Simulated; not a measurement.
## V_Zn (0) in a 32-atom cell of ZnO (P6_3mc)

Wanted: the geometry of V_Zn at charge 0 in ZnO (P6_3mc), and the states that it brings. We take a cell of 32 host atoms with 1 Zn taken out.

Method: plane-wave PAW DFT, r2SCAN; relaxation and single points of a defect supercell.

## (1) The structure

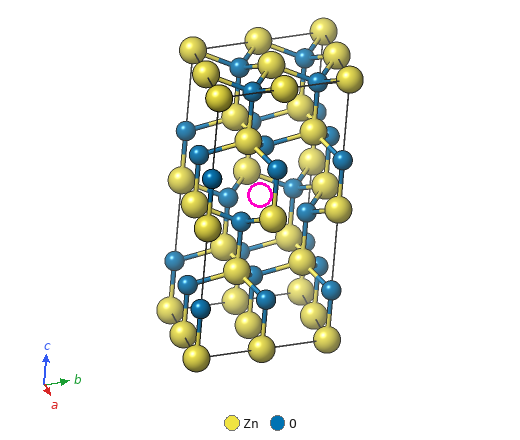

Start, viewed slightly off an axis; zinc yellow, oxygen blue. A ring marks the centre wherever it is empty. Bonds to atoms that aren't drawn are left out. Some periodic images of atoms are drawn too.

The cell holds 31 atoms: 15 Zn and 16 O. Its edges and angles: a = 6.470 Å, b = 6.470 Å, c = 10.424 Å, α = 90.0°, β = 90.0°, γ = 120.0°. It derives from ZnO (space group P6_3mc). Nearest the centre at fractional (0.667, 0.333, 0.500): O3 at 1.97 Å, O26 at 1.97 Å, O19 at 1.97 Å, O23 at 1.98 Å, Zn5 at 3.21 Å, Zn28 at 3.21 Å, Zn21 at 3.21 Å, Zn1 at 3.21 Å.

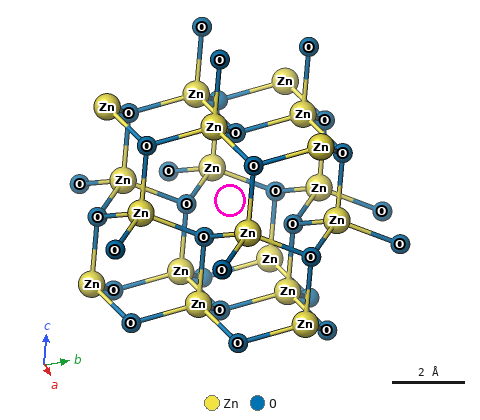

The atoms within 5 Å of the centre. A ring marks the centre wherever it is empty.

Structure file:

```xyz
31
Lattice="6.4698 0.0000 0.0000 -3.2349 5.6030 0.0000 0.0000 0.0000 10.4244" Properties=species:S:1:pos:R:3 pbc="T T T"
Zn    1.6174    0.9338    2.6083
Zn    0.0000    1.8677    0.0022
O     1.6174    0.9338    4.5862
O     0.0000    1.8677    1.9801
Zn    1.6174    0.9338    7.8205
Zn    0.0000    1.8677    5.2144
O     1.6174    0.9338    9.7984
O     0.0000    1.8677    7.1923
Zn    0.0000    3.7353    2.6083
Zn   -1.6174    4.6692    0.0022
O     0.0000    3.7353    4.5862
O    -1.6174    4.6692    1.9801
Zn    0.0000    3.7353    7.8205
Zn   -1.6174    4.6692    5.2144
O     0.0000    3.7353    9.7984
O    -1.6174    4.6692    7.1923
Zn    4.8523    0.9338    2.6083
Zn    3.2349    1.8677    0.0022
O     4.8523    0.9338    4.5862
O     3.2349    1.8677    1.9801
Zn    4.8523    0.9338    7.8205
O     4.8523    0.9338    9.7984
O     3.2349    1.8677    7.1923
Zn    3.2349    3.7353    2.6083
Zn    1.6174    4.6692    0.0022
O     3.2349    3.7353    4.5862
O     1.6174    4.6692    1.9801
Zn    3.2349    3.7353    7.8205
Zn    1.6174    4.6692    5.2144
O     3.2349    3.7353    9.7984
O     1.6174    4.6692    7.1923
```

Known beforehand: the electronic dielectric constant, (5.30, 5.30, 5.34), and the static one, (10.07, 10.07, 10.93), from a response run on this crystal (DFPT, PBEsol) at that run's own cell.

The cell's shortest repeat is 6.5 Å.

Spin is on, and the cell's moment is fixed at 2 μB.

## (2) Relaxing the atoms, r2SCAN

Each atom starts 0.05 Å or so off its site in a random direction: a symmetric start keeps its symmetry, and would miss off-centre moves and Jahn–Teller distortions. Forces are taken at one point at (¼, ¼, ¼). The moment is locked at 2 μB to get this spin state; other moments, where tried, are runs of their own.

Contents of q0_M2.relax/input.yaml:

```yaml
crystal:
  lattice:
    - [3.23489549, 0.0, 0.0]
    - [-1.61744775, 2.80150168, 0.0]
    - [0.0, 0.0, 5.2122085]
  atoms:
    - { symbol: Zn, position: [0.66666667, 0.33333333, 0.50041752] }
    - { symbol: Zn, position: [0.33333333, 0.66666667, 0.00041752] }
    - { symbol: O, position: [0.66666667, 0.33333333, 0.87989248] }
    - { symbol: O, position: [0.33333333, 0.66666667, 0.37989248] }
  supercell: [2, 2, 2]
  defects: [{ vacancy: 21 }]
basis:
  ecutwfc: 500
  xc_grid: 2
hamiltonian:
  xc: r2scan
  pseudopotentials: { kind: paw, paw: { folder: soft_1 } }
kpoints:
  mp_grid: { grid: [1, 1, 1], shift: [0.25, 0.25, 0.25] }
magnetization:
  spin_polarized: true
  initial_magnetization: 2
  spin_locking: { lock_magnetization: hard }
scf:
  occupations: { method: fixed }
  max_iter: 60
output:
  forces: true
  charged_corrections: { epsilon: [5.3, 5.3, 5.34], static_epsilon: [10.07, 10.07, 10.93] }
relax:
  f_tol: 0.02
  max_steps: 80
  random_displacement: { amplitude: 0.05, seed: 9300 }
checkpoint:
  write: "../q0_M2.relax.run"
  compress: false
  write_wavefunctions: true
  write_every: 100000
```

Command:

```sh
dft run input.yaml --threads 4 --pin off --max-ram 7536MiB --backend cpu --events-out ev --progress --plain --runs-dir out
```

Numbers of over 12 decimals in the logs are rounded to 6 here.

The program printed:

```text
[... repeated set-up lines and file paths are left out, and long positions are rounded to six places ...]
Warning: This run holds its total moment fixed (magnetization.spin_locking.lock_magnetization: hard) and mixes its density by anderson or broyden (scf.mixing.algorithm, typed or taken by auto). [...]
Engine: dft, x86_64-unknown-linux-gnu
Pseudopotentials: kind: paw
Pseudopotential: Zn, paw, valence charge 12, recommended cutoff 500 eV (meta_gga), soft_1/Zn.paw
Pseudopotential: O, paw, valence charge 6, recommended cutoff 500 eV (meta_gga), soft_1/O.paw
Functional definition: r2SCAN
  parameter k0 = 0.174
  parameter k1 = 0.065
  parameter a1 = 4.9479
  exchange = r2scan_x(k0 = k0, k1 = k1, a1 = a1)
  correlation = r2scan_c
Crystal: 31 atoms, lattice volume = 377.888 Å³
Basis set: ecut = 500 eV, 9573 PW (Γ), exchange–correlation on 96×96×160 points (8 copies of the dense FFT grid, shifted against one another)
Bands: 170, of which v1, the nominal top of the filled ones, is band 138 counted from 1 (137 counted from 0)
Symmetry: 1 space group operations
k-points: 1
Non-local potential: Zn, projectors of the file, l = 0: 2, l = 1: 2, l = 2: 3, l = 3: 1
Non-local potential: O, projectors of the file, l = 0: 2, l = 1: 2, l = 2: 1
PAW form: soft (Blöchl's): semilocal exchange-correlation on the pseudo side does not see the compensation charge
PAW frozen core: Zn, regenerated for the run's functional (the file was generated under x = pbe(κ = 0.804, μ = 0.219515), c = pbe(β = 0.066725))
PAW frozen core: O, regenerated for the run's functional (the file was generated under x = pbe(κ = 0.804, μ = 0.219515), c = pbe(β = 0.066725))
PAW one-centre angular grid: Zn, 590 points (default); XC on 160 Gauss nodes
PAW one-centre angular grid: O, 302 points (default); XC on 160 Gauss nodes
Initial density: superposition of atomic densities (chi_scale 0.1, normalization cell, long waves kept (reshape's long-wave potential 0.61 eV rms))
Starting moments: Σ|m| = 2 μB on 31 of 31 sites
Initial wavefunctions: pseudopotential atomic-orbital guess
Functional: x = r2scan, c = r2scan; τ floored in thin density (d = 2e-4 eV/Å³)
SCF iter   1: F=—  HF=-58996.304566 eV  |F-HF|=—  |Δ(HF+E_count)|=         —  Δρ=7.41e-2 (↑5.73e-2 ↓7.41e-2)  dr2=3.64e1  dr2_τ=2.20e-1  dr2_m=1.11e0  M=2.000 μB ∫|m|=2.163 μB  β_m=1.20  ethr=3.10e-3  ⟨swp⟩=5.0  Hψ=1248  notcnv=0  defer=56
preconditioner: auto → Resta (q_TF=auto, 2.589 Å⁻¹)  ε∞=5.7  [insulator: Δε(μ)=0.450 eV  Ē_g=14.673 eV  n_scr=110 (ndim 8)  ℏωp=31.7 eV  f_vac=0.018  ε∞_Penn≈5.7]
spin=Collinear: Resta preconditioning applied to the charge; magnetization (m = ρ↑ − ρ↓) channel mixes plain (no charge-response kernel on spin).
SCF iter   2: F=—  HF=-58989.001760 eV  |F-HF|=—  |Δ(HF+E_count)|=    7.30e0  Δρ=3.43e-2 (↑3.43e-2 ↓3.21e-2)  dr2=1.13e1  dr2_τ=4.77e-2  dr2_m=1.49e-2  M=2.000 μB ∫|m|=2.349 μB  β_m=1.20  ethr=3.10e-3  ⟨swp⟩=2.0  Hψ=634  notcnv=0  defer=58  κ⁻¹=1.0e0(r=1)
SCF iter   3: F=—  HF=-58987.966852 eV  |F-HF|=—  |Δ(HF+E_count)|=    1.03e0  Δρ=2.32e-2 (↑1.04e-2 ↓2.32e-2)  dr2=3.65e0  dr2_τ=5.51e-2  dr2_m=3.56e-1  M=2.000 μB ∫|m|=2.434 μB  β_m=1.20  ethr=3.10e-3  ⟨swp⟩=2.0  Hψ=535  notcnv=0  defer=58  κ⁻¹=1.2e-1(r=2)
SCF iter   4: F=—  HF=-58987.903028 eV  |F-HF|=—  |Δ(HF+E_count)|=   6.38e-2  Δρ=1.65e-2 (↑9.39e-3 ↓1.65e-2)  dr2=2.58e0  dr2_τ=1.97e-2  dr2_m=1.07e-1  M=2.000 μB ∫|m|=2.415 μB  β_m=1.20  ethr=1.32e-3  ⟨swp⟩=2.0  Hψ=500  notcnv=0  defer=59  κ⁻¹=9.3e-3(r=3)
SCF iter   5: F=—  HF=-58987.796952 eV  |F-HF|=—  |Δ(HF+E_count)|=   1.06e-1  Δρ=1.39e-2 (↑5.60e-3 ↓1.39e-2)  dr2=1.09e0  dr2_τ=2.71e-2  dr2_m=1.64e-1  M=2.000 μB ∫|m|=2.420 μB  β_m=1.20  ethr=9.36e-4  ⟨swp⟩=2.5  Hψ=561  notcnv=0  defer=60  κ⁻¹=3.0e-3(r=4)
SCF iter   6: F=—  HF=-58987.849620 eV  |F-HF|=—  |Δ(HF+E_count)|=   5.27e-2  Δρ=7.86e-3 (↑3.77e-3 ↓7.86e-3)  dr2=4.38e-1  dr2_τ=6.51e-3  dr2_m=3.77e-2  M=2.000 μB ∫|m|=2.402 μB  β_m=1.20  ethr=3.94e-4  ⟨swp⟩=2.0  Hψ=597  notcnv=0  defer=60  κ⁻¹=2.8e-3(r=5)
SCF iter   7: F=—  HF=-58987.936359 eV  |F-HF|=—  |Δ(HF+E_count)|=   8.67e-2  Δρ=4.65e-3 (↑2.65e-3 ↓4.65e-3)  dr2=1.36e-1  dr2_τ=2.11e-3  dr2_m=1.43e-2  M=2.000 μB ∫|m|=2.411 μB  β_m=1.20  ethr=1.59e-4  ⟨swp⟩=2.0  Hψ=592  notcnv=0  defer=60  κ⁻¹=8.5e-4(r=6)
SCF iter   8: F=—  HF=-58987.949571 eV  |F-HF|=—  |Δ(HF+E_count)|=   1.32e-2  Δρ=3.06e-3 (↑1.97e-3 ↓3.06e-3)  dr2=6.48e-2  dr2_τ=7.85e-4  dr2_m=4.24e-3  M=2.000 μB ∫|m|=2.413 μB  β_m=1.20  ethr=4.93e-5  ⟨swp⟩=2.0  Hψ=421  notcnv=0  defer=60  κ⁻¹=3.1e-4(r=7)
SCF iter   9: F=—  HF=-58987.956146 eV  |F-HF|=—  |Δ(HF+E_count)|=   6.57e-3  Δρ=1.11e-3 (↑7.78e-4 ↓1.11e-3)  dr2=8.42e-3  dr2_τ=1.48e-4  dr2_m=5.99e-4  M=2.000 μB ∫|m|=2.413 μB  β_m=1.20  ethr=2.35e-5  ⟨swp⟩=2.0  Hψ=420  notcnv=0  defer=60  κ⁻¹=8.3e-5(r=8)
SCF iter  10: F=—  HF=-58987.955314 eV  |F-HF|=—  |Δ(HF+E_count)|=   8.32e-4  Δρ=6.68e-4 (↑4.41e-4 ↓6.68e-4)  dr2=3.08e-3  dr2_τ=3.91e-5  dr2_m=1.75e-4  M=2.000 μB ∫|m|=2.414 μB  β_m=1.20  ethr=3.05e-6  ⟨swp⟩=2.0  Hψ=579  notcnv=0  defer=60  κ⁻¹=1.1e-4(r=8)
SCF iter  11: F=—  HF=-58987.954698 eV  |F-HF|=—  |Δ(HF+E_count)|=   6.16e-4  Δρ=5.75e-4 (↑2.64e-4 ↓5.75e-4)  dr2=1.99e-3  dr2_τ=2.61e-5  dr2_m=2.08e-4  M=2.000 μB ∫|m|=2.413 μB  β_m=1.20  ethr=1.12e-6  ⟨swp⟩=2.0  Hψ=504  notcnv=0  defer=60  κ⁻¹=4.1e-5(r=8)
SCF iter  12: F=—  HF=-58987.955099 eV  |F-HF|=—  |Δ(HF+E_count)|=   4.01e-4  Δρ=3.29e-4 (↑2.28e-4 ↓3.29e-4)  dr2=6.71e-4  dr2_τ=6.81e-6  dr2_m=4.10e-5  M=2.000 μB ∫|m|=2.413 μB  β_m=1.20  ethr=7.20e-7  ⟨swp⟩=1.0  Hψ=292  notcnv=0  defer=60  κ⁻¹=6.2e-6(r=8)
SCF iter  13: F=—  HF=-58987.955905 eV  |F-HF|=—  |Δ(HF+E_count)|=   8.06e-4  Δρ=1.40e-4 (↑1.21e-4 ↓1.40e-4)  dr2=1.40e-4  dr2_τ=1.37e-6  dr2_m=4.41e-6  M=2.000 μB ∫|m|=2.413 μB  β_m=1.20  ethr=2.43e-7  ⟨swp⟩=2.0  Hψ=487  notcnv=0  defer=60  κ⁻¹=2.8e-5(r=8)
SCF iter  14: F=—  HF=-58987.956131 eV  |F-HF|=—  |Δ(HF+E_count)|=   2.26e-4  Δρ=7.65e-5 (↑4.12e-5 ↓7.65e-5)  dr2=4.48e-5  dr2_τ=5.95e-7  dr2_m=3.15e-6  M=2.000 μB ∫|m|=2.413 μB  β_m=1.20  ethr=5.08e-8  ⟨swp⟩=2.0  Hψ=547  notcnv=0  defer=60  κ⁻¹=9.4e-6(r=8)
SCF iter  15: F=—  HF=-58987.956133 eV  |F-HF|=—  |Δ(HF+E_count)|=   2.12e-6  Δρ=4.71e-5 (↑3.49e-5 ↓4.71e-5)  dr2=2.32e-5  dr2_τ=2.37e-7  dr2_m=7.45e-7  M=2.000 μB ∫|m|=2.413 μB  β_m=1.20  ethr=1.62e-8  ⟨swp⟩=2.0  Hψ=538  notcnv=0  defer=60  κ⁻¹=8.3e-5(r=8)
SCF iter  16: F=—  HF=-58987.956130 eV  |F-HF|=—  |Δ(HF+E_count)|=   2.78e-6  Δρ=3.77e-5 (↑2.15e-5 ↓3.77e-5)  dr2=9.30e-6  dr2_τ=1.84e-7  dr2_m=8.60e-7  M=2.000 μB ∫|m|=2.413 μB  β_m=1.20  ethr=3.62e-9  ⟨swp⟩=2.0  Hψ=1151  notcnv=0  κ⁻¹=1.6e-5(r=8)
[...]
SCF iter   3: F=—  HF=-58988.670929 eV  |F-HF|=—  |Δ(HF+E_count)|=   1.85e-8  Δρ=2.85e-6 (↑2.55e-6 ↓2.85e-6)  dr2=9.27e-8  dr2_τ=1.68e-9  dr2_m=6.29e-9  M=2.000 μB ∫|m|=2.379 μB  β_m=1.20  ethr=3.62e-11  ⟨swp⟩=2.5  Hψ=943  notcnv=0  κ⁻¹=3.2e-1(r=2)
SCF iter   4: F=-58988.670929 eV  HF=-58988.670929 eV  |F-HF|=8.73e-11  |Δ(HF+E_count)|=   2.10e-8  Δρ=2.56e-6 (↑1.70e-6 ↓2.56e-6)  dr2=7.22e-8  dr2_τ=7.24e-10  dr2_m=3.15e-9  M=2.000 μB ∫|m|=2.379 μB  ethr=3.36e-11  ⟨swp⟩=3.0  Hψ=888  notcnv=0
SCF 7 converged in 4 iterations: F = -58988.670929 eV  dr2 = 7.22e-8
relax step   7: F+E_penalty+E_count = -58988.67092896 eV  Δ(F+E_penalty+E_count) = -1.577e-7 eV  max|allowed force component| = 4.495e-3 eV/Å  Δτ_max = 0.0000 Å  (4 SCF iters, accepted)
NSCF: frozen V_eff on 1 k-points
the band table was solved once a step of the walk had ended and its energy, with any forces and stress, was formed, with the checks that follow a solve (1474 applications of the Hamiltonian). They found nothing against the state; [...]
iter 1 solved again at ethr=2.61e-11 eV; its pass at ethr=3.10e-3 eV (dr2=7.21e-8 eV) is discarded
SCF iter   1: F=—  HF=-58988.670929 eV  |F-HF|=—  |Δ(HF+E_count)|=         —  Δρ=2.56e-6 (↑1.70e-6 ↓2.56e-6)  dr2=7.21e-8  dr2_τ=7.24e-10  dr2_m=3.15e-9  M=2.000 μB ∫|m|=2.379 μB  β_m=1.20  ethr=2.61e-11  ⟨swp⟩=1.0  Hψ=948  notcnv=0
SCF iter   2: F=-58988.670929 eV  HF=-58988.670929 eV  |F-HF|=8.77e-9  |Δ(HF+E_count)|=   7.66e-9  Δρ=1.36e-6 (↑1.36e-6 ↓1.35e-6)  dr2=3.71e-8  dr2_τ=2.20e-10  dr2_m=1.30e-10  M=2.000 μB ∫|m|=2.379 μB  ethr=2.61e-11  ⟨swp⟩=3.0  Hψ=854  notcnv=0
SCF 8 converged in 2 iterations: F = -58988.670929 eV  dr2 = 3.71e-8
NSCF: frozen V_eff on 1 k-points
the band table was solved once a step of the walk had ended and its energy, with any forces and stress, was formed, with the checks that follow a solve (1125 applications of the Hamiltonian). They found nothing against the state; [...]
SCF converged after 2 iterations
Stability not checked: this state was not tested for a lower state beside it, because the mixer in use, unlike msr1, does not test its closes by its own steps (another_mixer; see scf.mixing.algorithm and scf.lower_state_search)
Magnetization: 2.0000 μB (139.0000 up, 137.0000 down)
Absolute magnetization: 2.3882 μB (∫|ρ↑−ρ↓|, with the PAW one-centre terms)
Spin contamination: 0.0174 ħ² per cell (⟨S²⟩ above its minimum at these occupations)
Per-site moments (μB) at R_I (Å): [(0.020680, 0.796417), (0.0052908, 0.810498), (0.349082, 0.790897), [... 28 left out ...]
Free energy (F): -58988.670929 eV
Harris-Foulkes:  -58988.670929 eV  (|F-HF|=8.77e-9)
Internal energy: -58988.670929 eV  (E = F + TS)
E sigma→0 (E₀):  -58988.670929 eV
Fermi energy:    5.850090 (↑ 5.718041, ↓ 5.850090) eV
--- Per-component energies (eV) ---
  E_band       = 154.154254
  E_kinetic    = 4881.244098
  E_local      = -35206.622270  (includes V_loc(G=0)·N_el)
  E_nonlocal   = 13298.441999
  E_hartree    = 13364.880165
  E_xc         = -2169.878403
  E_vxc        = -2384.869264  (∫ρ·V_xc dr)
  E_paw        = -31407.023930  (= ΣΔE_a)
  E_vpaw       = -7305.891668  (= ΣTr[D̂ρ^β])
  E_aug_tail   = 0.005076  (compensation charges beyond the density's cutoff)
  E_vtau       = 142.086716  (kinetic-family band-sum trace: ∫τ·v_τ [+ j·A + Jᵃ·Aᵃ] dr)
  E_ewald      = -21746.467353
  E_core_change = -3.250311  (= ΣΔE_core)
  E_smearing   = -0.000000  (= −TS)
  E_closure    = -0.000000  (closes the sum)
  Σ components = -58988.670929   (vs F -58988.670929, Δ=0.00e0)
--- Forces (eV/Å), atoms counted from 1 ---
  atom   1  Zn    -0.00027536    -0.00168668    -0.00049980
  atom   2  Zn    -0.00076818     0.00110650    -0.00299355
  atom   3  O     -0.00036801    -0.00146194    -0.00009716
  atom   4  O      0.00178069    -0.00107203     0.00164448
  atom   5  Zn    -0.00046974    -0.00234337     0.00071750
  atom   6  Zn    -0.00050161    -0.00352837     0.00218862
  atom   7  O     -0.00136573    -0.00128860    -0.00081010
  atom   8  O      0.00104901     0.00009372     0.00005068
  atom   9  Zn     0.00091479    -0.00077115     0.00077840
  atom  10  Zn    -0.00033398    -0.00024783    -0.00090871
  atom  11  O     -0.00054786     0.00153234    -0.00003524
  atom  12  O     -0.00015166     0.00307555     0.00180909
  atom  13  Zn    -0.00031731    -0.00027376    -0.00136082
  atom  14  Zn     0.00024237     0.00258928     0.00115691
  atom  15  O      0.00080394    -0.00030506     0.00065379
  atom  16  O     -0.00032028     0.00116887     0.00018218
  atom  17  Zn    -0.00186629    -0.00027495    -0.00149811
  atom  18  Zn    -0.00045746    -0.00017926    -0.00033750
  atom  19  O     -0.00137443    -0.00253972     0.00177893
  atom  20  O      0.00021165    -0.00127073     0.00481888
  atom  21  Zn    -0.00229608     0.00011025     0.00090756
  atom  22  O      0.00150095    -0.00060762     0.00238252
  atom  23  O      0.00074320    -0.00031464    -0.00007861
  atom  24  Zn    -0.00028996    -0.00125201     0.00064093
  atom  25  Zn    -0.00113400     0.00091403    -0.00252212
  atom  26  O     -0.00008348     0.00111683    -0.00027882
  atom  27  O     -0.00050523     0.00117242     0.00175642
  atom  28  Zn     0.00146104    -0.00157776     0.00063895
  atom  29  Zn     0.00392701     0.00448471     0.00323615
  atom  30  O      0.00153036     0.00203605    -0.00050018
  atom  31  O     -0.00169572     0.00091424    -0.00312219
  max |Σ_I F_I| component: 1.03e-2 eV/Å
--- Band table (eV) ---
  k-point 0 ↑: bands = ["-12.8949", "-12.6748", "-12.5930", "-12.5196", [... 162 left out ...] "16.2048", "16.3081", "16.6179", "16.9439"]
  k-point 0 ↓: bands = ["-12.6343", "-12.4956", "-12.4321", "-12.3926", [... 162 left out ...] "16.2727", "16.3524", "16.6757", "16.9848"]
--- Relaxed structure (7 steps of the walk, 7 accepted, 0 SCFs on fresh bases) ---
  F+E_penalty+E_count = -58988.67092896 eV   max|allowed force component| = 4.495e-3 eV/Å
  atoms:
    - { symbol: Zn, position: [0.336493, 0.165855, 0.252642] }
    - { symbol: Zn, position: [0.166058, 0.336129, -0.001119] }
    - { symbol: O, position: [0.302913, 0.153365, 0.436952] }
    - { symbol: O, position: [0.168163, 0.332117, 0.188751] }
    - { symbol: Zn, position: [0.340640, 0.169139, 0.745925] }
    - { symbol: Zn, position: [0.171023, 0.340040, 0.501930] }
    - { symbol: O, position: [0.332333, 0.168954, 0.939082] }
    - { symbol: O, position: [0.171012, 0.336184, 0.691368] }
    - { symbol: Zn, position: [0.335550, 0.665377, 0.248311] }
    - { symbol: Zn, position: [0.165696, 0.837449, -7.427096046255495e-5] }
    - { symbol: O, position: [0.334698, 0.669033, 0.439806] }
    - { symbol: O, position: [0.166492, 0.830808, 0.189922] }
    - { symbol: Zn, position: [0.337465, 0.668663, 0.751189] }
    - { symbol: Zn, position: [0.166564, 0.832498, 0.500719] }
    - { symbol: O, position: [0.333554, 0.669936, 0.941123] }
    - { symbol: O, position: [0.170026, 0.834675, 0.691134] }
    - { symbol: Zn, position: [0.835248, 0.165646, 0.251235] }
    - { symbol: Zn, position: [0.665162, 0.336206, -0.002257] }
    - { symbol: O, position: [0.849901, 0.153695, 0.437190] }
    - { symbol: O, position: [0.667248, 0.329372, 0.188906] }
    - { symbol: Zn, position: [0.836893, 0.169292, 0.746731] }
    - { symbol: O, position: [0.833211, 0.168732, 0.939153] }
    - { symbol: O, position: [0.671987, 0.336144, 0.703087] }
    - { symbol: Zn, position: [0.832722, 0.659475, 0.253317] }
    - { symbol: Zn, position: [0.666733, 0.836882, -0.000277] }
    - { symbol: O, position: [0.842515, 0.687509, 0.438045] }
    - { symbol: O, position: [0.669475, 0.831478, 0.189668] }
    - { symbol: Zn, position: [0.836550, 0.666359, 0.747836] }
    - { symbol: Zn, position: [0.664918, 0.831379, 0.501520] }
    - { symbol: O, position: [0.833376, 0.670152, 0.939856] }
    - { symbol: O, position: [0.669614, 0.835225, 0.691047] }
```

Run time: 77 s. Hardware: 4 threads of AMD EPYC 7B13 (Zen 3), shared host; peak memory 1.4 GiB.

[end of part 1 of 2]

[Logs are printed without paths, hosts, clocks, repeated set-up lines and the standing remarks that a program may print on its own settings, such as how far it seeks lower states.]

[Hosts, paths, dates, database ids (printed as entryN), source tags and the programs' standing remarks are cut or masked in the printed files.]

[A defect's name tells the site on which it was built; relaxed atoms can leave that site.]

[For some hosts the program warned that the k-mesh of the response run may be too coarse for force constants and the static dielectric constant; such warnings are not shown here.]
